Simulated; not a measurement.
# Run report: HgPt, single-point calculation

System: HgPt (P4/mmm, 2 atoms in the cell).
Method: DFT PBE, scalar-relativistic, plane waves, PAW, no spin polarisation.

The structure derives from an entry of the Crystallography Open Database. It belongs to a series of runs on one base structure; here: structure reported for this formula (P4/mmm, No. 123). Figures and captions count atoms from 1; the log counts them from 0 in places.

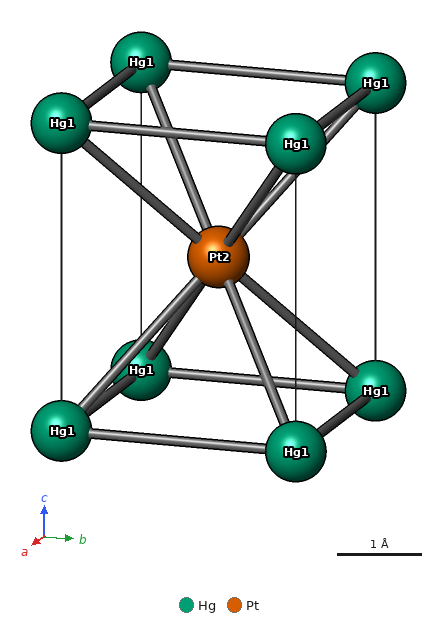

**Figure 1.** The structure (ball-and-stick view of the cell of the calculation, seen slightly off an axis; atoms are numbered from 1 in the order of the input). Near neighbours in the crystal (not all of them lie inside the picture): Hg has 4 Hg at 2.97 Å and 8 Pt at 2.84 Å; Pt has 8 Hg at 2.84 Å and 4 Pt at 2.97 Å.

### The input
```yaml
crystal:
  lattice:
    - [2.971, 0.0, 0.0]
    - [0.0, 2.971, 0.0]
    - [0.0, 0.0, 3.825]
  atoms:
    - { symbol: Hg, position: [0.0, 0.0, 0.0] }
    - { symbol: Pt, position: [0.5, 0.5, 0.5] }
basis:
  ecutwfc: 420
kpoints:
  mp_grid: { grid: [6, 6, 6] }
hamiltonian:
  xc: pbe
scf:
  occupations: { method: gaussian, width: 0.1 }
  lower_state_search: "off"
output:
  forces: true
  stress: true
  eigenvalues: true
```

Machine: 1 thread of Intel Xeon @ 2.50GHz (Skylake/Cascade Lake), 256 GiB of memory available, shared host.

Command:
```bash
dft run input.yaml --threads 1 --pin off --max-ram 2560MiB --backend cpu --events-out ev --progress --plain --runs-dir out
```

### Output
```
Engine: dft, x86_64-unknown-linux-gnu
Pseudopotentials: kind: paw
Pseudopotential: Hg, paw, valence charge 20, recommended cutoff 420 eV (normal), Hg.paw
Pseudopotential: Pt, paw, valence charge 18, recommended cutoff 420 eV (normal), Pt.paw
Functional definition: PBE
  parameter kappa = 0.804
  parameter beta = 0.06672455060314922
  exchange = pbe_x(kappa = kappa, mu = beta*pi^2/3)
  correlation = pbe_c(beta = beta)
Crystal: 2 atoms, lattice volume = 33.763 Å³
Basis set: ecut = 420 eV, 633 PW (Γ), exchange–correlation on 40×40×54 points (8 copies of the dense FFT grid, shifted against one another)
Bands: 23, of which v1, the nominal top of the filled ones, is band 19 counted from 1 (18 counted from 0)
Symmetry: 16 space group operations
Space group: P4/mmm (ITA 123), of the structure as read, at distance tolerance 3.2e-5 Å
k-points: 40 of 216
Non-local potential: Hg, projectors of the file, l = 0: 3, l = 1: 2, l = 2: 2, l = 3: 1
Non-local potential: Pt, projectors of the file, l = 0: 3, l = 1: 2, l = 2: 2, l = 3: 1
PAW form: soft (Blöchl's): semilocal exchange-correlation on the pseudo side does not see the compensation charge
PAW one-centre angular grid: Hg, 590 points (default); XC on 64 Gauss nodes
PAW one-centre angular grid: Pt, 590 points (default); XC on 64 Gauss nodes
Initial density: superposition of atomic densities (neutral atoms: chi_scale 0, normalization atom), corrected by the library's trained network
Initial wavefunctions: pseudopotential atomic-orbital guess
Functional: x = pbe(κ = 0.804, μ = 0.2195149727645171), c = pbe(β = 0.06672455060314922)
SCF iter   1: F=—  HF=-26336.298090 eV  |F-HF|=—  |Δ(HF+E_count)|=         —  Δρ=6.65e-3  dr2=1.49e-2  ethr=1.77e-3  ⟨swp⟩=4.9  Hψ=3455  notcnv=0
preconditioner: auto → none  [insulator: Δε(μ)=0.134 eV  Ē_g=11.456 eV  σ=0.100 eV  W_gap=0.62  n_scr=14 (ndim 8)  ℏωp=30.0 eV  f_vac=0.000  D(μ)=1.00/eV (n_scr^D=6)  ε∞_Penn≈7.8]
SCF iter   2: F=—  HF=-26336.296282 eV  |F-HF|=—  |Δ(HF+E_count)|=   1.81e-3  Δρ=2.03e-3  dr2=7.85e-4  ethr=3.92e-5  ⟨swp⟩=2.2  Hψ=1490  notcnv=0  defer=1
SCF iter   3: F=—  HF=-26336.296233 eV  |F-HF|=—  |Δ(HF+E_count)|=   4.98e-5  Δρ=5.37e-4  dr2=3.21e-5  ethr=2.06e-6  ⟨swp⟩=2.1  Hψ=1120  notcnv=0  defer=1
SCF iter   4: F=—  HF=-26336.296210 eV  |F-HF|=—  |Δ(HF+E_count)|=   2.23e-5  Δρ=9.36e-5  dr2=1.34e-6  ethr=8.46e-8  ⟨swp⟩=2.1  Hψ=1349  notcnv=0  defer=1
iter 5 did not close the SCF: its close was put off for the readings that it lacked (scf_convergence_deferred on its scf_iter line)
SCF iter   5: F=-26336.296211 eV  HF=-26336.296211 eV  |F-HF|=6.22e-8  |Δ(HF+E_count)|=   5.60e-7  Δρ=2.00e-5  dr2=4.04e-8  ethr=3.54e-9  ⟨swp⟩=2.1  Hψ=1472  notcnv=0  defer=1
SCF iter   6: F=-26336.296211 eV  HF=-26336.296211 eV  |F-HF|=4.00e-11  |Δ(HF+E_count)|=   7.14e-8  Δρ=1.63e-6  dr2=2.79e-10  ethr=1.06e-10  ⟨swp⟩=2.5  Hψ=3280  notcnv=0
SCF 1 converged in 6 iterations: F = -26336.296211 eV  dr2 = 2.79e-10
  greatest PAW one-centre occupation: 1.000 electrons in one spin orbital (limit 2), on the Hg atom at site 0 (counted from 0), in its partial waves of l = 0
```

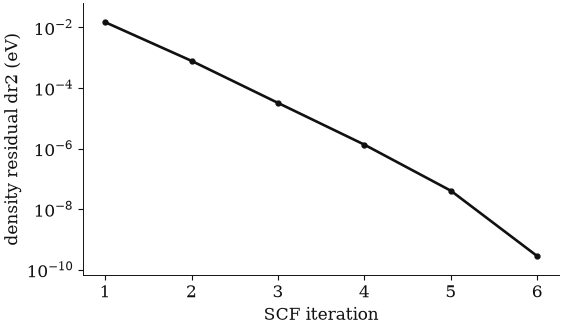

**Figure 2.** Convergence of the self-consistent field: density residual dr2 against the SCF iteration. The residual falls at every step.

```
SCF converged after 6 iterations
Free energy (F): -26336.296211 eV
Harris-Foulkes:  -26336.296211 eV  (|F-HF|=4.00e-11)
Internal energy: -26336.291969 eV  (E = F + TS)
E sigma→0 (E₀):  -26336.294090 eV
Entropy (-TS):   -0.004242 eV (-2.121 meV/atom)
Fermi energy:    21.510762 eV
--- Per-component energies (eV) ---
  E_band       = -422.445926
  E_kinetic    = 1244.971872
  E_local      = -3578.287865  (includes V_loc(G=0)·N_el)
  E_nonlocal   = 272.882418
  E_hartree    = 1466.652931
  E_xc         = -483.751302
  E_vxc        = -567.349224  (∫ρ·V_xc dr)
  E_paw        = -19397.868883  (= ΣΔE_a)
  E_vpaw       = -727.970354  (= ΣTr[D̂ρ^β])
  E_aug_tail   = 0.001156  (compensation charges beyond the density's cutoff)
  E_ewald      = -5860.892296
  E_smearing   = -0.004242  (= −TS)
  E_closure    = 0.000000  (closes the sum)
  Σ components = -26336.296211   (vs F -26336.296211, Δ=0.00e0)
--- Forces (eV/Å), atoms counted from 1 ---
  atom   1  Hg    -0.00000000     0.00000000     0.00000000
  atom   2  Pt     0.00000000    -0.00000000     0.00000000
  max |Σ_I F_I| component: 6.11e-29 eV/Å
--- Stress (GPa, compression-positive) ---
       11.497758       0.000000       0.000000
        0.000000      11.497758       0.000000
        0.000000       0.000000      13.528778
  P = ⅓ Tr σ = 12.1748 GPa (121.748 kbar)
--- Band table (eV; the first three rows and the last of 40) ---
  k-point 0: bands = ["-93.8078", "-76.5357", "-42.2531", "-42.2531", "-42.2514", "-30.8137", "-30.7466", "-30.7466", "10.7600", "12.5836", "12.7675", "14.2950", "14.2950", "14.9425", "17.4431", "18.3560", "20.2019", "20.2019", "20.4498", "22.9710", "28.2030", "29.7134", "29.7134"]
  k-point 1: bands = ["-93.8078", "-76.5357", "-42.2530", "-42.2530", "-42.2517", "-30.8155", "-30.7467", "-30.7467", "11.1060", "12.6430", "12.9183", "14.3463", "14.3463", "14.9630", "17.3166", "18.0812", "19.9082", "19.9082", "20.4047", "21.1977", "30.5193", "30.5193", "30.6865"]
  k-point 2: bands = ["-93.8078", "-76.5357", "-42.2529", "-42.2529", "-42.2521", "-30.8191", "-30.7469", "-30.7469", "11.9694", "12.7703", "13.3991", "14.4580", "14.4580", "15.0048", "16.8107", "17.0586", "19.3716", "19.3716", "19.4229", "20.3140", "32.5810", "32.5810", "35.0947"]
  k-point 39: bands = ["-93.8047", "-76.5277", "-42.3037", "-42.3037", "-42.2433", "-30.8534", "-30.8534", "-30.7990", "12.9258", "13.4771", "13.4771", "14.8984", "15.7464", "16.3856", "16.9006", "16.9006", "19.6924", "21.3411", "23.1410", "26.4447", "27.3832", "27.3832", "27.4703"]
```

### Key numbers

| quantity | value |
| --- | --- |
| outcome | converged |
| space group (tolerance 0.01 Å) | P4/mmm (123) |
| electrons treated | 38 |
| free energy | −26336.2962 eV |
| Fermi energy | 21.511 eV |
| gap on the k-point mesh | none (metallic) |
| pressure | 12.17 GPa |
| largest force (length of the vector) | under 0.001 eV/Å |
| wall time | 2.5 s |
| peak memory | 0.36 GiB |

### Notes

Spin–orbit coupling is left out, which matters for Hg and Pt. The cell is under a pressure of 12.2 GPa at this level, so it is not at its equilibrium volume.
